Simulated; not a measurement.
# One crystal, many levels of theory: In2Se3 (layers cut from the bulk crystal), part 2 of 2

Wanted: a ladder of band gaps for In2Se3 (layers cut from the bulk crystal), from density functionals to G0W0.

Density functionals, hybrids and G0W0, plane waves, PAW. Known limits of the many-body steps: finite bands, screening cutoff and k mesh; no spin-orbit coupling in G0W0; d shells not analysed; screening cutoff under 40 eV in some runs; crude mesh.

So far. Step 4 (r2SCAN on the 6×6×1 mesh): Over mesh and listed points the gap is 0.756 eV, from k = (0.150, 0.000, 0.000) to k = (0.500, 0.000, 0.000). The least direct gap found is 0.993 eV, at k = (0.500, 0.000, 0.000). On the 6×6×1 mesh alone the same run gives 0.761 eV, so that mesh misses an edge of r2SCAN: 0.761 − 0.756 = +0.005 eV. r2SCAN against PBE: 0.756 − 0.463 = +0.293 eV. The runs also differ in plane-wave cutoff (420 eV and 500 eV), so how much of this comes from the functional alone is not known.

### 6. G0W0@PBE, 6×6×1 mesh, 798 empty bands, screening to 80 eV

G0W0 replaces the xc potential by a self-energy built once from the orbitals of the start. Levels are corrected in the window of bands that the input names, at points of the mesh.

This step: G0W0 on PBE, plane waves, PAW.

Contents of input.yaml:

```yaml
crystal:
  lattice:
    - [3.964323945, 0.0008273117, 0.0]
    - [-1.9830464137, 3.4329536581, 0.0]
    - [0.0, 0.0, 36.1]
  atoms:
    - { symbol: Se, position: [0.3359206535, 0.6692659313, 0.4108861016] }
    - { symbol: In, position: [0.669242487, 0.335924984, 0.4484169093] }
    - { symbol: Se, position: [0.002670878, 0.002662688, 0.5] }
    - { symbol: In, position: [0.336099269, 0.669400392, 0.5515830907] }
    - { symbol: Se, position: [0.6694211025, 0.3360594447, 0.5891138984] }
  periodic: [true, true, false]
kpoints:
  mp_grid: { grid: [6, 6, 1] }
hamiltonian:
  xc: pbe
scf:
  occupations: { method: fixed }
  convergence: { dr2_threshold: 1.0e-10 }
gw:
  n_empty_bands: 798
  ecut_chi: 80.0
  qp_bands: [v2, c2]
  qp_kpoints: band_edges
  screening: { model: contour_deformation }
```

Started as:

```sh
dft run input.yaml --threads 3 --pin off --max-ram 92160MiB --backend cuda --events-out ev --progress --plain --runs-dir out --devices 1 --max-vram 13GiB  # rebuilt from the run's record
```

Numbers of over 12 decimals in the logs are rounded to 6 here.

The log of the run:

```text
GPUs: using 1 of 1 available (devices: 1).
[...]
GPU FFT provider: cuFFT
GPU libraries: cuBLAS 13.8.2, cuFFT 12.4.0, cuSOLVER 12.3.4
Crystal: 5 atoms, lattice volume = 491.356 Å³
Basis set: ecut = 420 eV, 9721 PW (Γ)
Bands: 45, of which v1, the nominal top of the filled ones, is band 37 counted from 1 (36 counted from 0)
Symmetry: 2 space group operations
[...]
k-points: 20 of 36
[...]
1    39     -3.3724   -10.3144    -3.6278   -14.2886  0.7053    -3.0107    -3.0261  root
[...]
19    36     -6.4663   -17.3700     1.9996   -14.9348  0.6724    -6.9398    -6.9019  root
    19    37     -6.3777   -17.7532     1.8370   -15.4983  0.6824    -6.8262    -6.7956  root
    19    38     -5.6890   -10.5577    -2.5302   -13.2553  0.7112    -5.5190    -5.5216  root
    19    39     -3.3601    -9.7522    -3.7867   -13.8884  0.7034    -2.9926    -3.0106  root
[key lines of the parts left out:]
SCF converged after 10 iterations
Free energy (F): -27605.296869 eV
Fermi energy:    -6.157001 eV
```

Wall time 4.3 min (1 × NVIDIA H100 80GB HBM3 (shared by 6 runs) with 3 threads of AMD EPYC 7R13 (Zen 3), shared host); peak memory 6.3 GiB.

This step gave:

```yaml
bands_summed: 835
plane_waves_in_the_screening_matrix: 767
g0w0_gap_over_the_corrected_points: 1.038 eV
k_of_the_valence_top: 0, 0.1667, 0
k_of_the_conduction_bottom: -0.5, 0, 0
starting_gap_on_the_mesh: 0.4677 eV
z_at_the_valence_top: 0.6862
z_at_the_conduction_bottom: 0.7112
least_direct_g0w0_gap_over_the_corrected_points: 1.274 eV
```

Over all 20 irreducible mesh points the G0W0 gap is 1.038 eV, from k = (0.000, 0.167, 0.000) to k = (-0.500, 0.000, 0.000). The PBE gap of this run on the mesh is 0.468 eV. The two states that bound the G0W0 gap lie that far apart at the start, so the correction of the gap is 1.038 − 0.468 = +0.570 eV.

### 7. All levels together

Each gap is the least one over the points named; times are wall times on shared hosts, not benchmarks. A G0W0 time includes the run's own self-consistent start. Runs with listed points see these and the mesh alone, so an edge that moves elsewhere is missed. Rows marked * are further runs, not shown as steps, whose inputs differ from the G0W0 step on the same start in the columns given; solver thresholds can differ too. Rows marked ? have an edge level that the program doubts. Symmetry makes (0.500, 0.000, 0.000) and (-0.500, 0.000, 0.000) one point.

| level | mesh | files, cutoff | bands summed, screening | points | gap (eV) | valence top | conduction bottom | least direct gap (eV) | time |
| --- | --- | --- | --- | --- | --- | --- | --- | --- | --- |
| PBE | 6×6×1 | soft_2 PAW, 420 eV | - | mesh and path | 0.463 | (0.150, 0.000, 0.000) | (0.500, 0.000, 0.000) | 0.689 | 14 s |
| PBE+SOC | 6×6×1 | soft_2 PAW, 420 eV | - | mesh and path | 0.382 | Γ | (0.500, 0.000, 0.000) | 0.609 | 19 s |
| r2SCAN | 6×6×1 | soft_2 PAW, 500 eV | - | mesh and listed points | 0.756 | (0.150, 0.000, 0.000) | (0.500, 0.000, 0.000) | 0.993 | 16 s |
| HSE06 | 6×6×1 | soft_2 PAW, 420 eV | - | mesh and listed points | 1.058 | (0.150, 0.000, 0.000) | (0.500, 0.000, 0.000) | 1.310 | 88 s |
| G0W0@PBE*? | 6×6×1 | soft_2 PAW, 420 eV | 168, 24 eV | all 20 irreducible mesh points | 1.055 | (0.000, 0.167, 0.000) | (-0.500, 0.000, 0.000) | 1.316 | 42 s |
| G0W0@PBE* | 6×6×1 | soft_2 PAW, 420 eV | 408, 48 eV | all 20 irreducible mesh points | 1.011 | (0.000, 0.167, 0.000) | (-0.500, 0.000, 0.000) | 1.256 | 2 min |
| G0W0@PBE | 6×6×1 | soft_2 PAW, 420 eV | 835, 80 eV | all 20 irreducible mesh points | 1.038 | (0.000, 0.167, 0.000) | (-0.500, 0.000, 0.000) | 1.274 | 4.3 min |
| G0W0@PBE* | 3×3×1 | soft_2 PAW, 420 eV | 408, 48 eV | all 5 irreducible mesh points | 1.523 | Γ | (0.333, 0.000, 0.000) | 1.560 | 19 s |

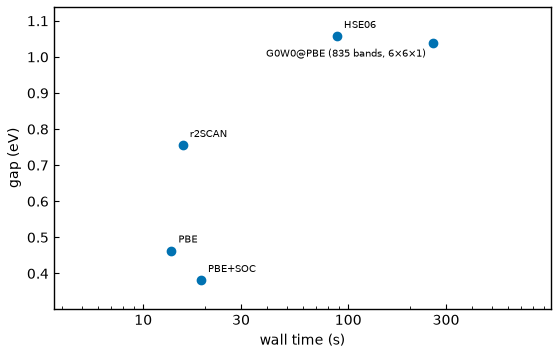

Gap against wall time for the runs shown as steps.

### 8. Summary of results

| Property | Result |
| --- | --- |
| PBE, over mesh and path | 0.463 eV |
| PBE+SOC, over mesh and path | 0.382 eV |
| r2SCAN, over mesh and listed points | 0.756 eV |
| HSE06, over mesh and listed points | 1.058 eV |
| G0W0@PBE (835 bands, 6×6×1), over all 20 irreducible mesh points | 1.038 eV |
| known limits | finite bands, screening cutoff and k mesh; no spin-orbit coupling in G0W0; d shells not analysed; screening cutoff under 40 eV in some runs; crude mesh |

What this shows: The rows run from 0.382 eV (PBE+SOC) to 1.523 eV (G0W0@PBE (408 bands, 3×3×1)). They differ in mesh, plane-wave cutoff, bands and screening cutoff of G0W0 and the points over which the gap was sought as well as in level, so only pairs that share these are like for like. HSE06 against PBE: 1.058 − 0.463 = +0.595 eV, with the same mesh, files and cutoff, and both edges at the same k points. G0W0@PBE (835 bands, 6×6×1) moves the gap of its own start on the mesh by 1.038 − 0.468 = +0.570 eV, between the same two levels. Over mesh and path, PBE puts the valence top at k = (0.150, 0.000, 0.000), where no G0W0 correction was computed. The G0W0 gap over the whole zone is therefore not known from this run; at its settings it can only be equal to or under the 1.038 eV found, and no correction is carried over from another point. For the start itself the gap is 0.463 eV over mesh and path and 0.468 eV on the mesh of the G0W0 run. What spin-orbit coupling does to the G0W0 levels was not computed, so no sum with the G0W0 gap is formed. For G0W0@PBE: from 168 bands and 24 eV to 835 bands and 80 eV the gap moves by 1.038 − 1.055 = −0.017 eV (rung by rung 1.055, 1.011, 1.038 eV); bands and screening cutoff rise together, so their parts are not told apart. An edge row is in doubt in the run with 168 bands, so no limit is drawn and it is not known. With the 3×3×1 mesh in place of the 6×6×1 mesh and all else as in the G0W0@PBE row with 408 bands, the gap differs by 1.523 − 1.011 = +0.512 eV, and that of the start by 1.119 − 0.468 = +0.651 eV; an edge lies at another k point, so this need not be the shift of one pair of states. The G0W0 runs are scalar-relativistic. One-shot GW is known to converge slowly in bands for compounds with shallow d shells. The cell holds In; the filling of the d shell and its place against the gap were not analysed here. G0W0 is shown with one set of atomic data (soft_2 PAW), so the error from the files is not known here. A screening cutoff under 40 eV is crude: G0W0@PBE with 168 bands at 24 eV. The 3×3×1 mesh is crude for this cell: the images of its supercell lie only 12 Å apart.

[Paths, hosts, dates, memory and timing lines, banners, echoed tables and standing remarks are left out of the program output.]

[Logs are printed without paths, hosts, clocks, repeated set-up lines and the standing remarks that a program may print on its own settings, such as how far it seeks lower states.]

[Runs of the session that timed out or met a known fault of the program may be left out.]

[Cells called generated may have been cut or substituted from an entry of the Crystallography Open Database or the Materials Project.]

[Hosts, paths, dates, database ids (printed as entryN), source tags and the programs' standing remarks are cut or masked in the printed files.]
